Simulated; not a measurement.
# CH₅NSSi: trial inputs and their diagnosis

Aim: try 3 inputs for CH₅NSSi as typed, read how each ends, and find what has to change.

Computed with an electronic-structure code, Gaussian basis. Level: the settings change from run to run.

### Step 1. The molecule

An earlier PBE0-D4 in a triple-zeta def2 set relaxation fixed the geometry.

SMILES `S[SiH]1CN1`, 9 atoms, charge 0, spin multiplicity 1.

Atoms are counted from 1 here; the program's logs count them from 0.

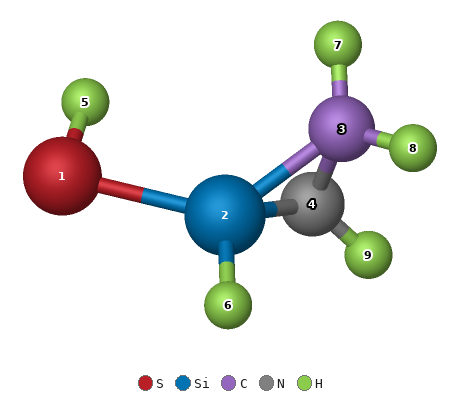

The geometry (sulfur red, silicon blue, carbon purple, nitrogen grey, hydrogen green); atoms are numbered from 1 in the order of the file.

### Step 2. Try 1

in.yaml reads:

```yaml
crystal:
  periodic: [false, false, false]
  atoms:
    - {symbol: S, position_ang: [-1.243893, 2.273448, -3.962304]}
    - {symbol: Si, position_ang: [0.602717, 1.263117, -0.587627]}
    - {symbol: C, position_ang: [0.757835, -1.887129, 0.922557]}
    - {symbol: N, position_ang: [-1.203282, 0.139780, 1.740069]}
    - {symbol: H, position_ang: [-2.940567, 0.580609, -3.818474]}
    - {symbol: H, position_ang: [2.821714, 3.117772, -0.163713]}
    - {symbol: H, position_ang: [-0.124887, -3.619568, 0.164454]}
    - {symbol: H, position_ang: [2.400678, -2.319457, 2.295122]}
    - {symbol: H, position_ang: [-1.225216, 0.503081, 3.594641]}
basis:
  gaussian: {orbitals: def2-mTZVP}
hamiltonian: {xc: {name: B3LYP5}}
```

Run with:

```
> dft run in.yaml --threads 2 --pin off --events-out ev --progress --plain --max-ram 4352MiB
```

Log:

```text
Functional definition: B3LYP5
  name "B3LYP5"
  cite "Stephens, Devlin, Chabalowski & Frisch, J. Phys. Chem. 98, 11623 (1994) doi:10.1021/j100096a001"
  cite "Becke, Phys. Rev. A 38, 3098 (1988) doi:10.1103/PhysRevA.38.3098"
  cite "Lee, Yang & Parr, Phys. Rev. B 37, 785 (1988) doi:10.1103/PhysRevB.37.785"
  cite "Vosko, Wilk & Nusair, Can. J. Phys. 58, 1200 (1980) doi:10.1139/p80-159"
  parameter a0 = 0.2
  parameter ax = 0.72
  parameter ac = 0.81
  exchange = (1 - a0 - ax)*slater_x + ax*b88_x + a0*exact_x
  correlation = (1 - ac)*vwn5_c + ac*lyp_c
884 factors; integrals over basis functions are off by at most 3.0e-4 eV
mean field evaluation 1: about -21247.3347 eV, gradient 9.9e1 eV
mean field evaluation 2: about -20879.2283 eV, gradient 1.7e2 eV
mean field evaluation 4: about -20941.6451 eV, gradient 1.9e2 eV
mean field evaluation 8: about -21287.9616 eV, gradient 4.9e0 eV
mean field evaluation 16: about -21288.1798 eV, gradient 4.2e-1 eV
mean field evaluation 32: about -21288.1910 eV, gradient 6.8e-5 eV
mean field evaluation 64: about -21288.1825 eV, gradient 3.9e-1 eV
mean field evaluation 96: about -21287.5648 eV, gradient 1.2e1 eV
mean field evaluation 128: about -21288.2125 eV, gradient 7.1e-1 eV
mean field evaluation 160: about -21288.1237 eV, gradient 1.9e0 eV
mean field evaluation 192: about -21288.1082 eV, gradient 1.5e0 eV
mean field evaluation 224: about -21287.6881 eV, gradient 9.0e0 eV
mean field evaluation 256: about -21288.2447 eV, gradient 2.5e-1 eV
mean field -21288.25282765 eV, -782.3288617201 hartree, gradient 3.1e-6 eV, S^2 0.000000; 20 other end points of the search recorded, 0 dependent functions left out
reference -21288.25322146 eV, -782.3288761924 hartree; 24, 24 occupied and 73, 73 virtual orbitals, 884 factors
Total energy: -21288.25322146 eV, -782.3288761924 hartree
```

It took 22 s on 2 threads of Intel Xeon Platinum 8259CL at 2.50GHz, shared host.

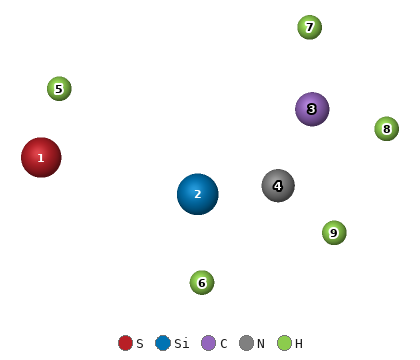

The geometry of this input.

**Diagnosis.** It ended without an error, which proves nothing about the input. The coordinates are in bohr but typed as ångström. The shortest distance is 1.89 Å (N4–H9), against 1.01 Å in the relaxed molecule. Its energy is no property of the relaxed molecule. Cure: take the coordinates from the file in ångström.

### Step 3. Try 2

in.yaml reads:

```yaml
crystal:
  periodic: [false, false, false]
  atoms:
    - {symbol: S, position_ang: [-0.595647, 1.193278, -2.136825]}
    - {symbol: Si, position_ang: [0.344225, 0.663880, -0.317458]}
    - {symbol: C, position_ang: [0.422223, -0.979599, 0.473334]}
    - {symbol: N, position_ang: [-0.596681, 0.020386, 0.945674]}
    - {symbol: H, position_ang: [-1.534749, 0.239024, -2.015207]}
    - {symbol: H, position_ang: [1.429452, 1.641030, -0.084594]}
    - {symbol: H, position_ang: [-0.007047, -1.884838, 0.049576]}
    - {symbol: H, position_ang: [1.259257, -1.185797, 1.141218]}
    - {symbol: H, position_ang: [-0.632532, 0.246234, 1.927083]}
basis:
  gaussian: {orbitals: x2c-TZVPPall, final_grid: {core_spheres: 1, valence_spheres: 1, degree: 1}}
hamiltonian: {xc: {name: wB97M-V}}
```

Launched as before.

Log:

```text
Functional definition: wB97M-V
  name "wB97M-V"
  cite "Mardirossian & Head-Gordon, J. Chem. Phys. 144, 214110 (2016) doi:10.1063/1.4952647"
  cite "Becke, J. Chem. Phys. 107, 8554 (1997) doi:10.1063/1.475007"
  cite "Vydrov & Van Voorhis, J. Chem. Phys. 133, 244103 (2010) doi:10.1063/1.3521275"
  # Of w^i u^j: cxij and so on, Table III.
  parameter omega = 0.3/bohr
  parameter cx = 0.15
  parameter cx01 = 1.007
  parameter cx10 = 0.259
  parameter css00 = 0.443
  parameter css04 = -1.437
  parameter css10 = -4.535
  parameter css20 = -3.390
  parameter css43 = 4.278
  parameter cos00 = 1.000
  parameter cos10 = 1.358
  parameter cos20 = 2.924
  parameter cos21 = -8.812
  parameter cos60 = -1.390
  parameter cos61 = 9.142
  parameter b = 6.0
  parameter c = 0.01
  gx(w, u) = 1 - cx + cx01*u + cx10*w
  gss(w, u) = css00 + css04*u^4 + css10*w + css20*w^2 + css43*w^4*u^3
  gos(w, u) = cos00 + cos10*w + (cos20 + cos21*u)*w^2 + (cos60 + cos61*u)*w^6
  exchange = spin_sum(e_x_unif_sr(omega)*gx(b97_w, b97_u_x)) + cx*exact_x_sr(omega) + exact_x_lr(omega)
  correlation = spin_sum(e_c_pw_mod_same_spin*gss(b97_w, b97_u_same))
      + integral(e_c_pw_mod_opposite_spin*gos(b97_w_opposite, b97_u_opposite)) + vv10(b, c)
1224 factors; their error is unknown
271 factors; integrals over basis functions are off by at most 1.1e-5 eV
mean field evaluation 1: about -21362.1747 eV, gradient 5.1e1 eV
mean field evaluation 2: about -21361.4996 eV, gradient 5.5e1 eV
mean field evaluation 4: about -21367.7831 eV, gradient 2.2e0 eV
mean field evaluation 8: about -21393.8757 eV, gradient 8.3e1 eV
mean field evaluation 16: about -21443.3456 eV, gradient 3.5e0 eV
a density is far from that of the atoms, so the factors are made again for it
1544 factors; integrals over basis functions are off by at most 1.1e-3 eV
280 factors; integrals over basis functions are off by at most 1.0e-5 eV
mean field evaluation 32: about -21107.1510 eV, gradient 3.7e2 eV
mean field -21443.96532421 eV, -788.0511904228 hartree, gradient 3.1e-5 eV, S^2 0.000000; 0 other end points of the search recorded, 0 dependent functions left out
reference -21443.96540320 eV, -788.0511933258 hartree; 24, 24 occupied and 192, 192 virtual orbitals, 1544 factors
Total energy: -21443.96540320 eV, -788.0511933258 hartree
Relativity: scalar
```

Wall time 75 s (2 threads of Intel Xeon Platinum 8259CL at 2.50GHz, shared host); peak memory 0.78 GiB.

Diagnosis: It ended without an error, which proves nothing about the input. The integration grid is far too coarse. Its energy carries the error of the grid. To mend it, drop final_grid and take the default grid.

### Step 4. Try 3

in.yaml reads:

```yaml
crystal:
  periodic: [false, false, false]
  atoms:
    - {symbol: S, position_ang: [-1.379744, 2.639436, -4.762961]}
    - {symbol: Si, position_ang: [0.784552, 1.629464, -0.729450]}
    - {symbol: C, position_ang: [1.064500, -1.987238, 1.201539]}
    - {symbol: N, position_ang: [-1.852116, 0.237737, 2.269585]}
    - {symbol: H, position_ang: [-3.617770, 0.508197, -4.438480]}
    - {symbol: H, position_ang: [3.146788, 3.315937, -0.484723]}
    - {symbol: H, position_ang: [0.053581, -4.035959, 0.122133]}
    - {symbol: H, position_ang: [2.652351, -2.733068, 2.512067]}
    - {symbol: H, position_ang: [-1.286314, 0.543537, 4.152306]}
basis:
  gaussian: {orbitals: 6-31G}
magnetization: {spin_polarized: true, initial_magnetization: 2}
hamiltonian: {xc: {name: SPW92}}
accuracy: high
output: {forces: true}
```

Same command.

Log:

```text
Functional definition: SPW92
  name "SPW92"
  cite "Dirac, Proc. Camb. Phil. Soc. 26, 376 (1930) doi:10.1017/S0305004100016108"
  cite "Slater, Phys. Rev. 81, 385 (1951) doi:10.1103/PhysRev.81.385"
  cite "Perdew & Wang, Phys. Rev. B 45, 13244 (1992) doi:10.1103/PhysRevB.45.13244"
  exchange = slater_x
  correlation = pw_c
1196 factors; integrals over basis functions are off by at most 4.8e-9 eV
mean field evaluation 1: about -21133.3389 eV, gradient 7.8e1 eV
mean field evaluation 2: about -20551.4070 eV, gradient 1.5e2 eV
mean field evaluation 4: about -20631.3037 eV, gradient 1.6e2 eV
mean field evaluation 8: about -21193.0153 eV, gradient 7.1e0 eV
mean field evaluation 16: about -21196.1593 eV, gradient 8.3e-2 eV
mean field evaluation 32: about -21175.5441 eV, gradient 4.2e1 eV
mean field evaluation 64: about -21196.0239 eV, gradient 3.2e-2 eV
mean field evaluation 96: about -21186.2529 eV, gradient 2.2e1 eV
mean field evaluation 128: about -21193.6782 eV, gradient 1.2e1 eV
mean field evaluation 160: about -21193.9401 eV, gradient 8.5e0 eV
mean field evaluation 192: about -21195.6951 eV, gradient 1.8e0 eV
mean field evaluation 224: about -21195.9057 eV, gradient 9.6e-1 eV
mean field evaluation 256: about -21196.1159 eV, gradient 2.6e-1 eV
mean field -21196.16083698 eV, -778.9445434853 hartree, gradient 2.6e-8 eV, S^2 5.299106; 12 other end points of the search recorded, 0 dependent functions left out
the calculation of the forces begins
reference -21196.16084192 eV, -778.9445436666 hartree; 25, 23 occupied and 29, 31 virtual orbitals, 1196 factors
Total energy: -21196.16084192 eV, -778.9445436666 hartree
Atom 0 at    -1.379744     2.639436    -4.762961 Å, force    -0.195161    -0.402320     0.307165 eV/Å
Atom 1 at     0.784552     1.629464    -0.729450 Å, force     0.854163     0.486677     0.116222 eV/Å
Atom 2 at     1.064500    -1.987238     1.201539 Å, force     1.038311    -1.168739     0.680529 eV/Å
Atom 3 at    -1.852116     0.237737     2.269585 Å, force     0.742377     0.329548     1.979567 eV/Å
Atom 4 at    -3.617770     0.508197    -4.438480 Å, force     0.354630     0.335075    -0.046936 eV/Å
Atom 5 at     3.146788     3.315937    -0.484723 Å, force    -1.060329    -0.777525    -0.119296 eV/Å
Atom 6 at     0.053581    -4.035959     0.122133 Å, force     0.428378     0.819816     0.450723 eV/Å
Atom 7 at     2.652351    -2.733068     2.512067 Å, force    -1.543764     0.717564    -1.292750 eV/Å
Atom 8 at    -1.286314     0.543537     4.152306 Å, force    -0.618605    -0.340096    -2.075224 eV/Å
Dipole moment:    -0.176139     0.183277     0.152405 e Å
```

Wall time 11 s (2 threads of Intel Xeon Platinum 8259CL at 2.50GHz, shared host).

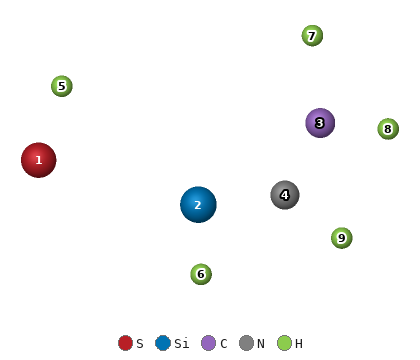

The geometry of this input.

**Diagnosis.** The run converged, but a converged run isn't a right one. The geometry is stretched to more than twice its size. The shortest distance is 1.99 Å (N4–H9), against 1.01 Å in the relaxed molecule. It also asks for charge 0 and multiplicity 3, another species or state than the molecule above. Its coordinates are also moved off the relaxed structure. Its energy is no property of the relaxed molecule. Cure: use the relaxed coordinates, and set charge and spin to those of the species named.

### Step 5. Summary

```tsv
try	level	ended	cause	time
1	B3LYP5/def2-mTZVP	converged	the coordinates are in bohr but typed as ångström	22 s
2	wB97M-V/x2c-TZVPPall	converged	the integration grid is far too coarse	75 s
3	SPW92/6-31G	converged	the geometry is stretched to more than twice its size	11 s
```

In words: 3 converged. The dangerous case is the input that converges on a wrong geometry, charge, spin, basis or grid: often only a look at the input shows it.
